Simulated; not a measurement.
**Cl2H2O2Si: trial inputs and their diagnosis**

3 inputs were typed for Cl2H2O2Si. Each is run as it stands; the log then has to tell whether the result can be used.

Program: an electronic-structure code, Gaussian basis. Level of theory: the settings change from run to run. These are calculated values, not measurements.

## 1. The relaxed structure

The structure was relaxed beforehand with PBE0-D4 in a triple-zeta def2 set.

7 atoms, charge 0, spin multiplicity 1.

Atoms are counted from 1 here; the program's logs count them from 0.

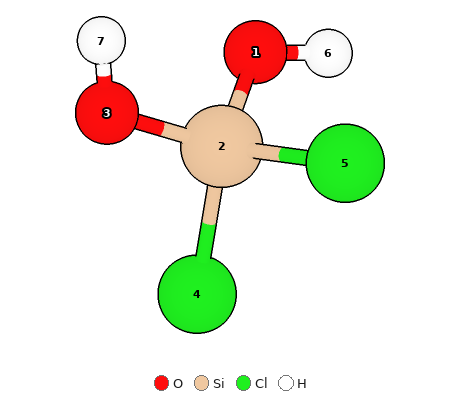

The geometry (oxygen red, silicon light orange, chlorine green, hydrogen white); atoms are numbered from 1 in the order of the file.

## 2. Input 1

File in.yaml:

```yaml
crystal:
  periodic: [false, false, false]
  atoms:
    - {symbol: O, position_ang: [-0.871022, 0.335688, 1.038423]}
    - {symbol: Si, position_ang: [-0.021946, -0.071831, -0.281859]}
    - {symbol: O, position_ang: [1.105677, -1.152150, 0.129865]}
    - {symbol: Cl, position_ang: [-1.175556, -0.949700, -1.696823]}
    - {symbol: Cl, position_ang: [0.799009, 1.615660, -1.091051]}
    - {symbol: H, position_ang: [-1.456573, 1.093153, 0.988989]}
    - {symbol: H, position_ang: [1.681612, -0.938721, 0.866756]}
basis:
  gaussian: {orbitals: cc-pVDZ, nuclear_model: gaussian}
hamiltonian: {xc: {name: PBE0}, dispersion: d4}
accuracy: high
```

Started as:

```console
$ dft run in.yaml --threads 4 --pin off --events-out ev --progress --plain --max-ram 10444MiB
```

Standard output:

```text
Functional definition: PBE0
  name "PBE0"
  cite "Adamo & Barone, J. Chem. Phys. 110, 6158 (1999) doi:10.1063/1.478522"
  cite "Perdew, Burke & Ernzerhof, Phys. Rev. Lett. 77, 3865 (1996) doi:10.1103/PhysRevLett.77.3865"
  parent pbe
  parameter a = 0.25
  parameter kappa = 0.804
  parameter beta = 0.06672455060314922
  exchange = (1 - a)*pbe_x(kappa = kappa, mu = beta*pi^2/3) + a*exact_x
  correlation = pbe_c(beta = beta)
2065 factors; integrals over basis functions are off by at most 3.4e-9 eV
mean field evaluation 1: about -37032.5007 eV, gradient 6.2e1 eV
mean field evaluation 2: about -37023.9629 eV, gradient 9.2e1 eV
mean field evaluation 4: about -37038.9853 eV, gradient 1.7e0 eV
mean field evaluation 8: about -37039.2068 eV, gradient 5.3e-1 eV
mean field evaluation 16: about -37039.2074 eV, gradient 7.0e-5 eV
mean field -37039.20744700 eV, -1361.1657676009 hartree, gradient 5.0e-8 eV, S^2 0.000000; 0 other end points of the search recorded, 0 dependent functions left out
reference -37039.20744930 eV, -1361.1657676854 hartree; 33, 33 occupied and 59, 59 virtual orbitals, 2065 factors
Total energy: -37039.39366861 eV, -1361.1726111186 hartree
```

Wall time 2.8 s (4 threads of Arm Neoverse V2, shared host); peak memory 0.37 GiB.

The program accepted this input and the run converged.

## 3. Input 2

File in.yaml:

```yaml
crystal:
  periodic: [false, false, false]
  atoms:
    - {symbol: O, position_ang: [-0.867537, 0.328724, 1.049650]}
    - {symbol: Si, position_ang: [-0.062810, -0.036029, -0.277531]}
    - {symbol: O, position_ang: [1.106352, -1.121090, 0.178033]}
    - {symbol: Cl, position_ang: [-1.152684, -0.990842, -1.688499]}
    - {symbol: Cl, position_ang: [0.807333, 1.605307, -1.141062]}
    - {symbol: H, position_ang: [-1.431584, 1.067509, 0.985462]}
    - {symbol: H, position_ang: [1.656878, -0.945836, 0.837524]}
basis:
  gaussian: {orbitals: "6-31++G**"}
hamiltonian: {xc: {name: HF}}
correlation: {active_space: {window: {electrons: 6, orbitals: 2}}}
accuracy: high
output: {forces: true}
```

The command is unchanged.

Standard output:

```text
Functional definition: HF
  name "HF"
  cite "Fock, Z. Phys. 61, 126 (1930) doi:10.1007/BF01340294"
  parent pbe
  exchange = exact_x
  correlation = 0
2351 factors; integrals over basis functions are off by at most 3.6e-9 eV
mean field evaluation 1: about -36975.5483 eV, gradient 4.9e1 eV
mean field evaluation 2: about -36975.6152 eV, gradient 4.9e1 eV
mean field evaluation 4: about -36979.8054 eV, gradient 2.8e0 eV
mean field evaluation 8: about -36979.8348 eV, gradient 1.6e-1 eV
mean field -36979.83493986 eV, -1358.9838682075 hartree, gradient 7.8e-8 eV, S^2 0.000000; 0 other end points of the search recorded, 0 dependent functions left out
reference -36979.83493986 eV, -1358.9838682075 hartree; 33, 33 occupied and 86, 86 virtual orbitals, 2351 factors
Error: 6 electrons in 2 orbitals form no window around the highest filled level of the reference
```

Run time: 1.5 s. Hardware: 4 threads of Arm Neoverse V2, shared host; peak memory 0.46 GiB.

Diagnosis: The run stopped with an error. The active space doesn't fit the electrons. Its coordinates are also moved off the relaxed structure. Fix: choose a window whose electrons and orbitals fit the reference.

## 4. Input 3

File in.yaml:

```yaml
crystal:
  periodic: [true, true, true]
  atoms:
    - {symbol: O, position_ang: [-0.871022, 0.335688, 1.038423]}
    - {symbol: Si, position_ang: [-0.021946, -0.071831, -0.281859]}
    - {symbol: O, position_ang: [1.105677, -1.152150, 0.129865]}
    - {symbol: Cl, position_ang: [-1.175556, -0.949700, -1.696823]}
    - {symbol: Cl, position_ang: [0.799009, 1.615660, -1.091051]}
    - {symbol: H, position_ang: [-1.456573, 1.093153, 0.988989]}
    - {symbol: H, position_ang: [1.681612, -0.938721, 0.866756]}
basis:
  gaussian: {orbitals: def2-mTZVPP, final_grid: {core_spheres: 5, valence_spheres: 4, degree: 11}}
total_charge: 1
magnetization: {spin_polarized: true, initial_magnetization: 1}
hamiltonian: {xc: {name: wB97X-V}}
output: {forces: true}
```

Same command.

Standard output:

```text
Error: YAML parse error: error: line 2 column 3: crystal: missing field `lattice` (a structure is typed as `lattice` and `atoms`, a molecule's as `atoms` in Å alone, or read from a run's directory, `checkpoint`)
 --> <input>:2:3
  |
1 | crystal:
2 |   periodic: [true, true, true]
  |   ^ crystal: missing field `lattice` (a structure is typed as `lattice` and `atoms`, a molecule's as `atoms` in Å alone, or read from a run's directory, `checkpoint`)
3 |   atoms:
4 |     - {symbol: O, position_ang: [-0.871022, 0.335688, 1.038423]}
  |
```

Run time: 0.05 s. Hardware: 4 threads of Arm Neoverse V2, shared host.

Diagnosis: Refused before any calculation. The molecule is marked periodic without a cell. It also asks for charge 1 and multiplicity 2, another species or state than the molecule above. Fix: set periodic to false, or give a lattice, and set charge and spin to those of the species named.

## 5. How the tries ended

| input | level | ended | cause | time |
| --- | --- | --- | --- | --- |
| 1 | PBE0/cc-pVDZ | converged |  | 2.8 s |
| 2 | HF/6-31++G** | stopped by an error | the active space doesn't fit the electrons | 1.5 s |
| 3 | wB97X-V/def2-mTZVPP | refused | the molecule is marked periodic without a cell | 0.05 s |

In words: 1 converged, 1 stopped by an error, 1 refused. A refusal costs next to no computing time.
